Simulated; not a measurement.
# H₂Br (doublet): from Hartree-Fock to the top rungs at distance Br1–H2 along a hydrogen transfer = 1.421 Å, 6-31G, part 2 of 2

Gaussian basis; 6-31G, core rule «outside noble gas», up to 14 orbitals frozen. Earlier steps stand in the parts before.

### 13 CASSCF and MRCISD+Q, 9 electrons in 6 orbitals

in.yaml

```yaml
crystal:
  periodic: [false, false, false]
  atoms:
    - {symbol: Br, position_ang: [0.000000, 0.000000, -1.286867]}
    - {symbol: H, position_ang: [0.000000, 0.000000, 0.133733]}
    - {symbol: H, position_ang: [0.000000, 0.000000, 1.153133]}
basis:
  gaussian: {orbitals: 6-31G}
magnetization: {spin_polarized: false, initial_magnetization: 1}
correlation: {method: fic_mrcisd_q, electrons: outside_noble_gas, active_space: {window: {electrons: 9, orbitals: 6}, shells: [{species: Br, l: s, shell: 4}, {species: Br, l: p, shell: 4}, {species: H, l: s, shell: 1}]}}
```

Command:

```bash
$ dft run in.yaml --threads 1 --pin off --events-out ev --progress --plain --max-ram 2393MiB
```

The program printed (excerpt; [...] marks lines left out):

```text
Functional definition: HF
  name "HF"
  cite "Fock, Z. Phys. 61, 126 (1930) doi:10.1007/BF01340294"
  parent pbe
[...]
502 factors; integrals over basis functions are off by at most 7.7e-8 eV
[...]
mean field -70017.59075090 eV, -2573.0990004681 hartree, gradient 5.5e-6 eV, S^2 0.750000; 3 other end points of the search recorded, 0 dependent functions left out
reference -70017.59075090 eV, -2573.0990004681 hartree; 19, 18 occupied and 14, 15 virtual orbitals, 502 factors
state -70018.25597099 eV, -2573.1234468552 hartree
contracted CI cycle   1: correlation 0.00000000 eV, 0.0000000000 hartree, residual 9.49e0 eV
contracted CI cycle   2: correlation -1.05655216 eV, -0.0388275757 hartree, residual 1.58e0 eV
contracted CI cycle   3: correlation -1.09515300 eV, -0.0402461303 hartree, residual 3.52e-1 eV
contracted CI cycle   4: correlation -1.09718349 eV, -0.0403207497 hartree, residual 7.90e-2 eV
contracted CI cycle   5: correlation -1.09728584 eV, -0.0403245109 hartree, residual 1.76e-2 eV
contracted CI cycle   6: correlation -1.09729019 eV, -0.0403246709 hartree, residual 3.67e-3 eV
contracted CI cycle   7: correlation -1.09729038 eV, -0.0403246779 hartree, residual 8.02e-4 eV
state -70018.25597099 eV, -2573.1234468552 hartree; corrected -70019.37504099 eV, -2573.1645719194 hartree
Total energy: -70019.37504099 eV, -2573.1645719194 hartree
Checks for a lower state left out: starts, orbital_swaps
```

Run time: 0.87 s. Hardware: 1 thread of Arm Neoverse V2, shared host.

From the report: 32 determinants; active occupations 2.00, 2.00, 2.00, 1.97, 1.00, 0.03.

### 14 CASSCF and NEVPT2, 9 electrons in 6 orbitals

in.yaml

```yaml
crystal:
  periodic: [false, false, false]
  atoms:
    - {symbol: Br, position_ang: [0.000000, 0.000000, -1.286867]}
    - {symbol: H, position_ang: [0.000000, 0.000000, 0.133733]}
    - {symbol: H, position_ang: [0.000000, 0.000000, 1.153133]}
basis:
  gaussian: {orbitals: 6-31G}
magnetization: {spin_polarized: false, initial_magnetization: 1}
correlation: {method: sc_nevpt2, electrons: outside_noble_gas, active_space: {window: {electrons: 9, orbitals: 6}, shells: [{species: Br, l: s, shell: 4}, {species: Br, l: p, shell: 4}, {species: H, l: s, shell: 1}]}}
```

The command is unchanged.

The program printed:

```text
Functional definition: HF
  name "HF"
  cite "Fock, Z. Phys. 61, 126 (1930) doi:10.1007/BF01340294"
  parent pbe
  exchange = exact_x
  correlation = 0
502 factors; integrals over basis functions are off by at most 7.7e-8 eV
mean field evaluation 1: about -70016.9884 eV, gradient 1.0e1 eV
mean field evaluation 2: about -70016.9911 eV, gradient 1.0e1 eV
mean field evaluation 4: about -70017.5575 eV, gradient 1.6e0 eV
mean field evaluation 8: about -70017.5907 eV, gradient 7.4e-2 eV
mean field evaluation 16: about -70014.9107 eV, gradient 4.0e-2 eV
mean field -70017.59075090 eV, -2573.0990004681 hartree, gradient 5.5e-6 eV, S^2 0.750000; 3 other end points of the search recorded, 0 dependent functions left out
reference -70017.59075090 eV, -2573.0990004681 hartree; 19, 18 occupied and 14, 15 virtual orbitals, 502 factors
state -70018.25597099 eV, -2573.1234468552 hartree
state -70018.25597099 eV, -2573.1234468552 hartree; corrected -70019.12119652 eV, -2573.1552433071 hartree
Total energy: -70019.12119652 eV, -2573.1552433071 hartree
Checks for a lower state left out: starts, orbital_swaps
```

It took 0.57 s on 1 thread of Arm Neoverse V2, shared host.

From the report: 32 determinants; active occupations 2.00, 2.00, 2.00, 1.97, 1.00, 0.03.

### 15 Full CI

in.yaml

```yaml
crystal:
  periodic: [false, false, false]
  atoms:
    - {symbol: Br, position_ang: [0.000000, 0.000000, -1.286867]}
    - {symbol: H, position_ang: [0.000000, 0.000000, 0.133733]}
    - {symbol: H, position_ang: [0.000000, 0.000000, 1.153133]}
basis:
  gaussian: {orbitals: 6-31G}
magnetization: {spin_polarized: false, initial_magnetization: 1}
correlation: {method: fci, electrons: outside_noble_gas}
```

Same command.

The program printed (excerpt; [...] marks lines left out):

```text
Functional definition: HF
  name "HF"
  cite "Fock, Z. Phys. 61, 126 (1930) doi:10.1007/BF01340294"
  parent pbe
[...]
502 factors; integrals over basis functions are off by at most 7.7e-8 eV
[...]
mean field -70017.59075090 eV, -2573.0990004681 hartree, gradient 5.5e-6 eV, S^2 0.750000; 3 other end points of the search recorded, 0 dependent functions left out
determinant -70017.59075090 eV, -2573.0990004681 hartree, with singles and doubles -70019.34763018 eV, -2573.1635645905 hartree
determinant -70014.91071738 eV, -2573.0005110527 hartree, with singles and doubles -70016.50104665 eV, -2573.0589545754 hartree
14 core orbitals not correlated: weight in the atoms' cores, before any rotation towards them, 1.000 or more for the frozen orbitals, at most 0.000 for the correlated occupied ones
reference -70017.59075090 eV, -2573.0990004681 hartree; 5, 4 occupied and 14, 15 virtual orbitals, 502 factors
state -70019.38813110 eV, -2573.1650529721 hartree
Total energy: -70019.38813110 eV, -2573.1650529721 hartree
```

Wall time 67 s (1 thread of Arm Neoverse V2, shared host); peak memory 1.1 GiB.

From the report: 11,261,472 determinants, symmetry A1.

### 16 How many determinants matter

Natural occupations of the FCI state about the gap (report; correlated orbitals 1 to 10): 1.992, 1.989, 1.989, 1.963, 1.001, 0.031, 0.010, 0.010, 0.007, 0.004. The count of effectively unpaired electrons, Σ n²(2 − n)², is 1.01; a single determinant of this spin has 1.

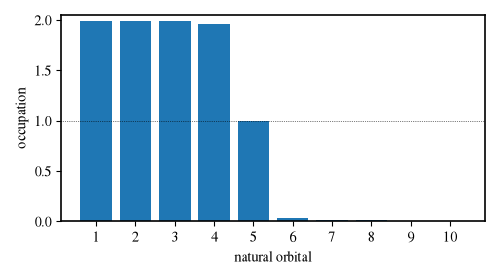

Natural occupations of the FCI state.

### 17 The ladder

The yardstick is full CI for this spin, exact in this basis with these frozen cores. Rows without a time come out of other runs: HF, MP2 and CCSD of CCSD(T), CCSDT of CCSDT(Q), CASSCF and MRCISD of the multireference runs.

Differences are taken before rounding.

| method | energy from the lowest RHF (meV) | from FCI (meV) | time |
| --- | --- | --- | --- |
| RHF | 0.0 | +1797.5 |  |
| UHF | -173.4 | +1624.1 |  |
| RMP2 | -1430.7 | +366.8 |  |
| UMP2 | -1443.1 | +354.4 |  |
| CISD | -1736.6 | +60.9 | 0.69 s |
| RCCSD | -1774.4 | +23.1 |  |
| UCCSD | -1775.6 | +22.0 |  |
| RCCSD(T) | -1793.1 | +4.4 | 0.87 s |
| UCCSD(T) | -1793.4 | +4.1 | 0.6 s |
| BCCD(T) | -1793.2 | +4.3 | 0.94 s |
| RCCSDT | -1797.4 | +0.1 |  |
| UCCSDT | -1797.6 | -0.1 |  |
| CISDTQ | -1796.3 | +1.2 | 4.8 s |
| RCCSDT(Q) | -1797.4 | +0.1 | 3.2 s |
| UCCSDT(Q) | -1797.6 | -0.1 | 2.7 s |
| RCCSDTQ | -1797.5 | 0.0 | 23 s |
| CASSCF pair | -622.1 | +1175.4 |  |
| NEVPT2 pair | -1616.1 | +181.4 | 0.69 s |
| MRCISD pair | -1759.4 | +38.2 |  |
| MRCISD+Q pair | -1783.1 | +14.5 | 0.78 s |
| CASSCF valence | -665.3 | +1132.2 |  |
| NEVPT2 valence | -1530.6 | +266.9 | 0.57 s |
| MRCISD valence | -1762.6 | +34.9 |  |
| MRCISD+Q valence | -1784.4 | +13.1 | 0.87 s |
| FCI | -1797.5 | 0 | 67 s |

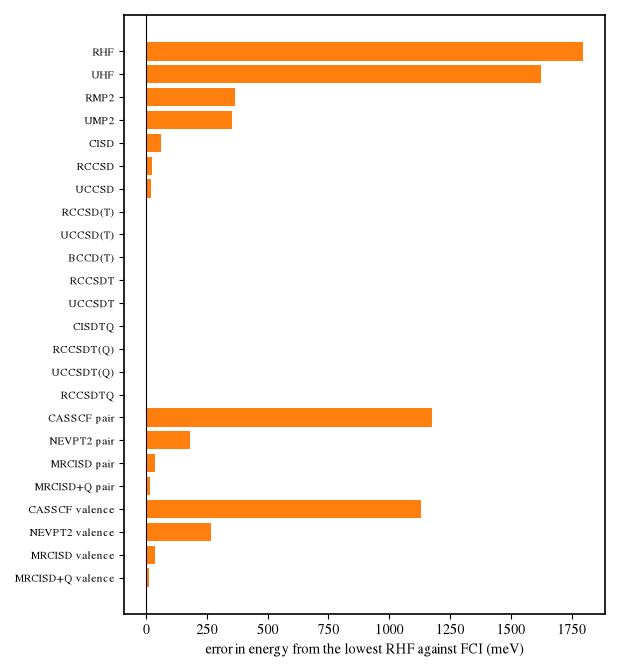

How far each level lands from FCI.

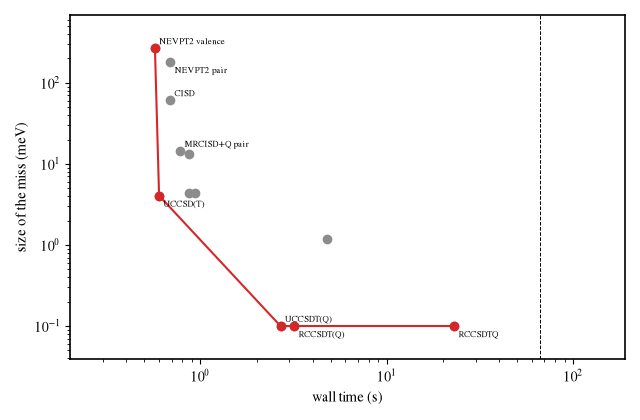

Accuracy for the time spent; red marks the levels that beat every quicker one drawn (of those quicker than the yardstick), and the dashed line is the time of FCI. Only those levels and the largest misses are named. Misses under 0.1 meV are drawn at that value. Times are from a shared host. Runs this short are mostly start-up, so their order is noise.

### 18 Summary of results

This closing draws on all 2 parts.

| quantity | value |
| --- | --- |
| FCI below the RHF energy | -1.7975 eV |
| RMP2 from FCI | +366.8 meV |
| UMP2 from FCI | +354.4 meV |
| RCCSD from FCI | +23.1 meV |
| RCCSD(T) from FCI | +4.4 meV |
| UCCSD(T) from FCI | +4.1 meV |
| RCCSDT(Q) from FCI | +0.1 meV |
| UCCSDT(Q) from FCI | -0.1 meV |
| NEVPT2 pair from FCI | +181.4 meV |
| MRCISD+Q pair from FCI | +14.5 meV |
| NEVPT2 valence from FCI | +266.9 meV |
| levels within 1 kcal/mol (43 meV) | RCCSD, UCCSD, RCCSD(T), UCCSD(T), BCCD(T), RCCSDT, UCCSDT, CISDTQ, RCCSDT(Q), UCCSDT(Q), RCCSDTQ, MRCISD pair, MRCISD+Q pair, MRCISD valence, MRCISD+Q valence |
| T1 diagnostic | 0.024 |
| effectively unpaired electrons | 1.01 |

**Reading.** RCCSD(T) lands +4.4 meV from the yardstick (0.2 % of the correlation energy). One determinant dominates. Of the multireference levels listed MRCISD+Q valence comes nearest in total energy (+13.1 meV), which doesn't show that its space is the better one. These misses are within one basis, not against nature; the frozen cores of restricted and unrestricted runs differ, which can shift their rows.
